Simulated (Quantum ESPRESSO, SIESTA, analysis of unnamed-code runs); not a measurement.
# Ca_i (8-fold void) in CaF2 (Fm-3m): how far do the levels depend on the k-points? (SIESTA)

Question: at which Fermi levels does Ca_i (8-fold void) in CaF2 (Fm-3m) change its charge, and how much of the answer depends on the k-points? The model is a cell of 81 host atoms with 1 Ca put in.

Calculated with SIESTA 5.4.2; SIESTA numerical-orbital DFT, PBEsol, DZP basis, PseudoDojo 0.4.1 potentials converted to PSML; charged supercells in a uniform background, point-charge correction with alignment at far sites.

## (1) The structure

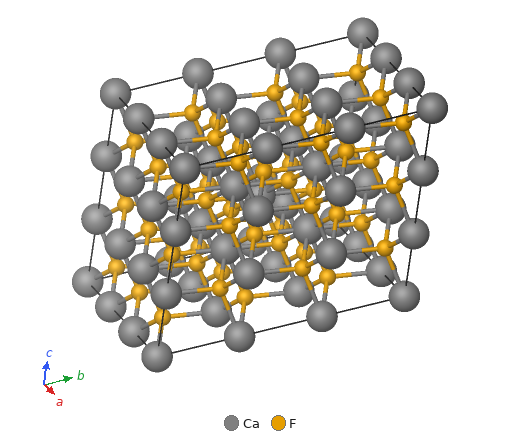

Start, viewed slightly off an axis; calcium grey, fluorine orange. Some periodic images of atoms are drawn too.

The cell holds 82 atoms: 28 Ca and 54 F. Cell: a = 11.690 Å, b = 11.690 Å, c = 11.690 Å, α = 60.0°, β = 60.0°, γ = 60.0°. It derives from CaF2 (space group Fm-3m). Nearest the centre at fractional (0.167, 0.167, 0.833): Ca82 at 0.00 Å, F18 at 2.39 Å, F36 at 2.39 Å, F5 at 2.39 Å, F3 at 2.39 Å, F62 at 2.39 Å, F26 at 2.39 Å, F8 at 2.39 Å.

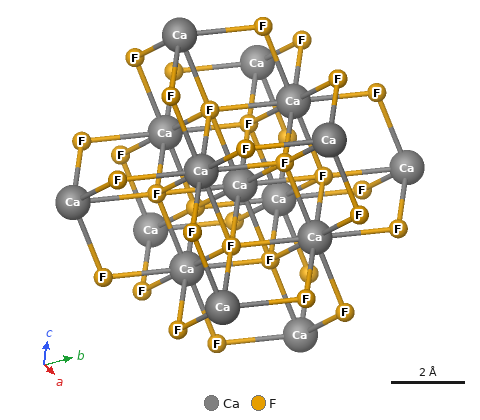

The atoms within 5 Å of the centre.

Coordinates:

```xyz
82
Lattice="0.0005 8.2661 8.2661 8.2661 0.0005 8.2661 8.2661 8.2661 0.0005" Properties=species:S:1:pos:R:3 pbc="T T T"
Ca    0.0000    0.0000    0.0000
F     4.1332    4.1332    4.1332
F     1.3777    1.3777    1.3777
Ca    2.7554    2.7554    0.0002
F     6.8886    6.8886    4.1333
F     4.1331    4.1331    1.3779
Ca    5.5108    5.5108    0.0003
F     9.6439    9.6439    4.1335
F     6.8885    6.8885    1.3780
Ca    2.7554    0.0002    2.7554
F     6.8886    4.1333    6.8886
F     4.1331    1.3779    4.1331
Ca    5.5108    2.7555    2.7555
F     9.6439    6.8887    6.8887
F     6.8885    4.1333    4.1333
Ca    8.2661    5.5109    2.7557
F    12.3993    9.6441    6.8889
F     9.6439    6.8886    4.1334
Ca    5.5108    0.0003    5.5108
F     9.6439    4.1335    9.6439
F     6.8885    1.3780    6.8885
Ca    8.2661    2.7557    5.5109
F    12.3993    6.8889    9.6441
F     9.6439    4.1334    6.8886
Ca   11.0215    5.5111    5.5111
F    15.1547    9.6443    9.6443
F    12.3992    6.8888    6.8888
Ca    0.0002    2.7554    2.7554
F     4.1333    6.8886    6.8886
F     1.3779    4.1331    4.1331
Ca    2.7555    5.5108    2.7555
F     6.8887    9.6439    6.8887
F     4.1333    6.8885    4.1333
Ca    5.5109    8.2661    2.7557
F     9.6441   12.3993    6.8889
F     6.8886    9.6439    4.1334
Ca    2.7555    2.7555    5.5108
F     6.8887    6.8887    9.6439
F     4.1333    4.1333    6.8885
Ca    5.5109    5.5109    5.5109
F     9.6441    9.6441    9.6441
F     6.8886    6.8886    6.8886
Ca    8.2663    8.2663    5.5111
F    12.3995   12.3995    9.6443
F     9.6440    9.6440    6.8888
Ca    5.5109    2.7557    8.2661
F     9.6441    6.8889   12.3993
F     6.8886    4.1334    9.6439
Ca    8.2663    5.5111    8.2663
F    12.3995    9.6443   12.3995
F     9.6440    6.8888    9.6440
Ca   11.0217    8.2664    8.2664
F    15.1549   12.3996   12.3996
F    12.3994    9.6442    9.6442
Ca    0.0003    5.5108    5.5108
F     4.1335    9.6439    9.6439
F     1.3780    6.8885    6.8885
Ca    2.7557    8.2661    5.5109
F     6.8889   12.3993    9.6441
F     4.1334    9.6439    6.8886
Ca    5.5111   11.0215    5.5111
F     9.6443   15.1547    9.6443
F     6.8888   12.3992    6.8888
Ca    2.7557    5.5109    8.2661
F     6.8889    9.6441   12.3993
F     4.1334    6.8886    9.6439
Ca    5.5111    8.2663    8.2663
F     9.6443   12.3995   12.3995
F     6.8888    9.6440    9.6440
Ca    8.2664   11.0217    8.2664
F    12.3996   15.1549   12.3996
F     9.6442   12.3994    9.6442
Ca    5.5111    5.5111   11.0215
F     9.6443    9.6443   15.1547
F     6.8888    6.8888   12.3992
Ca    8.2664    8.2664   11.0217
F    12.3996   12.3996   15.1549
F     9.6442    9.6442   12.3994
Ca   11.0218   11.0218   11.0218
F    15.1550   15.1550   15.1550
F    12.3995   12.3995   12.3995
Ca    8.2662    8.2662    2.7558
```

Known beforehand: the electronic dielectric constant, 2.32, and the static one, 8.09, from a response run on this crystal (DFPT, PBEsol, Quantum ESPRESSO) at that run's own cell.

The cell's shortest repeat is 11.7 Å.

The primitive cell was relaxed at this level beforehand, to 41.83 Å³.

The defect-free supercell was relaxed beforehand, from displaced atoms: they ended at most 0.01 Å from the sites they started about, so the symmetric structure holds.

## (2) Band edges

Levels are counted from the valence top, which comes from the unit cell, dense mesh; the energy of the host comes from the defect-free supercell at the defects' own k-points, so that the host's part of the sampling error cancels.

host.fdf reads:

```
SystemName                      CaF2
SystemLabel                     host
NumberOfSpecies                 2
NumberOfAtoms                   3
%block ChemicalSpeciesLabel
  1   20 Ca
  2    9 F
%endblock ChemicalSpeciesLabel
LatticeConstant                 1.0 Ang
%block LatticeVectors
     0.000158000     2.755377000     2.755377000
     2.755377000     0.000158000     2.755377000
     2.755377000     2.755377000     0.000158000
%endblock LatticeVectors
AtomicCoordinatesFormat         Fractional
%block AtomicCoordinatesAndAtomicSpecies
     0.000000000     0.000000000     0.000000000  1
     0.750001270     0.750001270     0.750001270  2
     0.249998730     0.249998730     0.249998730  2
%endblock AtomicCoordinatesAndAtomicSpecies
%block kgrid.MonkhorstPack
   10   0   0  0.00
    0  10   0  0.00
    0   0  10  0.00
%endblock kgrid.MonkhorstPack
XC.Functional                   GGA
XC.Authors                      PBEsol
PAO.BasisSize                   DZP
PAO.EnergyShift                 0.005 Ry
Mesh.Cutoff                     300 Ry
OccupationFunction              FD
ElectronicTemperature           0.01 eV
MaxSCFIterations                150
SCF.MustConverge                true
SCF.Mixer.Method                Pulay
SCF.Mixer.Weight                0.2
SCF.Mixer.History               10
SCF.DM.Tolerance                1.0e-4
SCF.H.Tolerance                 1.0e-3 eV
WriteForces                     true
Charge.Mulliken                 end
```

Started as:

```console
OMP_NUM_THREADS=1 siesta host.fdf > host.out
```

Output:

```text
Version         : 5.4.2

                           ***********************
                           *  WELCOME TO SIESTA  *
                           ***********************

[...]
reinit: Reading from file host.fdf

reinit: -----------------------------------------------------------------------
reinit: System Name: CaF2
reinit: -----------------------------------------------------------------------
reinit: System Label: host
reinit: -----------------------------------------------------------------------

initatom: Reading input for the pseudopotentials and atomic orbitals ----------
Species number:   1 Atomic number:   20 Label: Ca
Species number:   2 Atomic number:    9 Label: F

[... pseudopotential checks and orbital generation ...]

prinput: Basis input

PAO.BasisType split

%block ChemicalSpeciesLabel
    1   20 Ca                      # Species index, atomic number, species label
    2    9 F                       # Species index, atomic number, species label
%endblock ChemicalSpeciesLabel

%block PAO.Basis                 # Define Basis set
# WARNING: This information might be incomplete!
[...]
(Free)E + p*V (eV/cell)    -2393.3425
Target enthalpy (eV/cell)    -2393.3385
[...]
siesta: Final energy (eV):
siesta:  Band Struct. =    -510.388188
siesta:       Kinetic =    1243.194237
siesta:       Hartree =     615.950871
siesta:         Exch. =    -461.727381
siesta:         Corr. =     -33.750327
siesta:   Exch.-corr. =    -495.477708
siesta:  Ion-electron =   -2459.297160
siesta:       Ion-ion =   -1297.708697
siesta:         Total =   -2393.338457
siesta:         Fermi =      -6.660017
[...]
siesta: Stress tensor (static) (eV/Ang**3):
siesta:     0.000095   -0.000019   -0.000019
siesta:    -0.000019    0.000095   -0.000019
siesta:    -0.000019   -0.000019    0.000095
[...]
siesta: Cell volume =         41.834610 Ang**3
[...]
siesta: Pressure (static):
siesta:                Solid            Molecule  Units
siesta:          -0.00000104         -0.00000112  Ry/Bohr**3
siesta:          -0.00009549         -0.00010248  eV/Ang**3
siesta:          -0.15299690         -0.16419785  kBar
[...]
mulliken: Qtot =       24.000

Mulliken Atomic Populations:
Atom #   charge [q] valence [e]  Species
     1     1.298671    8.701329  Ca
     2    -0.649335    7.649335  F
     3    -0.649335    7.649335  F
 Total     0.000000

Job completed
```

It took 27 s on 1 MPI rank of Intel Xeon Platinum 8259CL at 2.50GHz (Skylake/Cascade Lake), shared host; peak memory 0.2 GiB.

The gap at this level is 6.52 eV.

Test of the sampling: at one point at (¼, ¼, ¼) the host's energy lies 1 meV an atom below its value on the primitive cell's dense mesh, close enough for the relaxations.

(Continued in part 2 of 3.)

[Logs are printed without paths, hosts, clocks, repeated set-up lines and the standing remarks that a program may print on its own settings, such as how far it seeks lower states.]

[Hosts, paths, dates, database ids (printed as entryN), source tags and the programs' standing remarks are cut or masked in the printed files.]

[For some hosts the program warned that the k-mesh of the response run may be too coarse for force constants and the static dielectric constant; such warnings are not shown here.]

[Charge tables in the logs are Mulliken or Hirshfeld populations, whose sizes and signs can differ; where basis functions stand at a vacancy, SIESTA counts their charge against the missing atom's valence.]

[In relaxation paths of CP2K, step 0 can be the structure after the first move, since the trajectory file begins there, and the last row can be the final structure solved once more.]

[This study's Quantum ESPRESSO runs used version 7.5.]
